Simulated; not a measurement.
## H2: geometry relaxation

- system: H2
- method: RKS PBE0-D4/def2-TZVP

Figures and captions count atoms from 1; the log counts them from 0 in places.

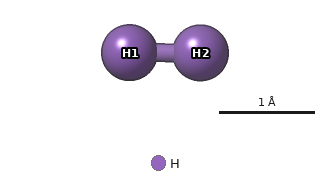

**Figure 1.** The structure as given in the input (ball-and-stick view, seen on its broad side; atoms are numbered from 1 in the order of the input). Bond lengths as drawn: H–H 0.75 Å.

### Results in brief

```json
{"quantity": "outcome", "value": "converged"}
{"quantity": "total energy", "value": "−31.7903 eV"}
{"quantity": "mean-field energy", "value": "−31.7887 eV"}
{"quantity": "dispersion energy", "value": "−0.0016 eV"}
{"quantity": "SCF solution under orbital rotations", "value": "stable"}
{"quantity": "largest force (length of the vector) at the end", "value": "0.001 eV/Å"}
{"quantity": "dipole moment", "value": "0.00 D"}
{"quantity": "hardware", "value": "4 threads of Intel Xeon, 31 GiB of memory available, shared host"}
{"quantity": "peak memory", "value": "0.51 GiB"}
```

### The input
```yaml
crystal:
  periodic: [false, false, false]
  atoms:
    - {symbol: H, position_ang: [-0.223527, -1.005929, -2.972446]}
    - {symbol: H, position_ang: [-0.767381, -1.081177, -2.465290]}
basis:
  gaussian: {orbitals: def2-TZVP}
hamiltonian: {xc: pbe0, dispersion: d4}
relax: {f_tol: 0.005, max_steps: 200}
```

Launched with:
```bash
dft run in.yaml --threads 4 --pin off --events-out ev --progress --plain --max-ram 9574MiB
```

### Output
```
Functional definition: PBE0
  name "PBE0"
  cite "Adamo & Barone, J. Chem. Phys. 110, 6158 (1999) doi:10.1063/1.478522"
  cite "Perdew, Burke & Ernzerhof, Phys. Rev. Lett. 77, 3865 (1996) doi:10.1103/PhysRevLett.77.3865"
  parent pbe
  parameter a = 0.25
  parameter kappa = 0.804
  parameter beta = 0.06672455060314922
  exchange = (1 - a)*pbe_x(kappa = kappa, mu = beta*pi^2/3) + a*exact_x
  correlation = pbe_c(beta = beta)
88 factors; their error is unknown
mean field evaluation 1: about -31.7046 eV, gradient 5.0e0 eV
mean field evaluation 2: about -31.7888 eV, gradient 7.3e-1 eV
mean field evaluation 4: about -31.7886 eV, gradient 6.0e-2 eV
mean field evaluation 8: about -31.7886 eV, gradient 1.7e-5 eV
mean field -31.78862142 eV, -1.1682102900 hartree, gradient 1.7e-5 eV, S^2 0.000000; 0 other end points of the search recorded, 0 dependent functions left out
the calculation of the forces begins
reference -31.78863729 eV, -1.1682108732 hartree; 1, 1 occupied and 11, 11 virtual orbitals, 88 factors
relax step   1: F+E_penalty+E_count = -31.79022840 eV  Δ(F+E_penalty+E_count) = +0.000e0 eV  max|allowed force component| = 3.428e-2 eV/Å  Δτ_max = 0.0000 Å  (15 SCF iters, accepted)
these checks for a lower state are left out or cut short: starts, cluster_reference, orbital_swaps, neighbouring_geometries, increment
88 factors; their error is unknown
mean field evaluation 16: about -31.7887 eV, gradient 5.6e-6 eV
mean field -31.78865273 eV, -1.1682114407 hartree, gradient 5.6e-6 eV, S^2 0.000000; 0 other end points of the search recorded, 0 dependent functions left out
the calculation of the forces begins
reference -31.78866859 eV, -1.1682120237 hartree; 1, 1 occupied and 11, 11 virtual orbitals, 88 factors
relax step   2: F+E_penalty+E_count = -31.79025928 eV  Δ(F+E_penalty+E_count) = -3.088e-5 eV  max|allowed force component| = 8.176e-4 eV/Å  Δτ_max = 0.0006 Å  (14 SCF iters, accepted)
88 factors; their error is unknown
mean field -31.78865273 eV, -1.1682114407 hartree, gradient 5.6e-6 eV, S^2 0.000000; 1 other end points of the search recorded, 0 dependent functions left out
the calculation of the forces begins
reference -31.78866859 eV, -1.1682120237 hartree; 1, 1 occupied and 11, 11 virtual orbitals, 88 factors
Total energy: -31.79027514 eV, -1.1682710633 hartree
Atom 0 at    -0.223992    -1.005993    -2.972012 Å, force    -0.000818    -0.000113     0.000762 eV/Å
Atom 1 at    -0.766916    -1.081113    -2.465724 Å, force     0.000818     0.000113    -0.000762 eV/Å
Dipole moment:     0.000000     0.000000    -0.000000 e Å
```

### Trajectory as extended XYZ (Å, eV, eV/Å), 2 frames, from step=1 to step=2
```
2
Properties=species:S:1:pos:R:3:forces:R:3 step=1 energy=-31.79023
H    -0.2235   -1.0059   -2.9724   -0.0343  -0.0047   0.0320
H    -0.7674   -1.0812   -2.4653    0.0343   0.0047  -0.0320
2
Properties=species:S:1:pos:R:3:forces:R:3 step=2 energy=-31.79026
H    -0.2240   -1.0060   -2.9720   -0.0008  -0.0001   0.0008
H    -0.7669   -1.0811   -2.4657    0.0008   0.0001  -0.0008
```

Time and hardware: the PBE0-D4/def2-TZVP relaxation behind this (2 atoms in its input) needed 0.1 s on 4 threads of Intel Xeon 6975P-C. The machine was shared with other jobs. The program was a development build.
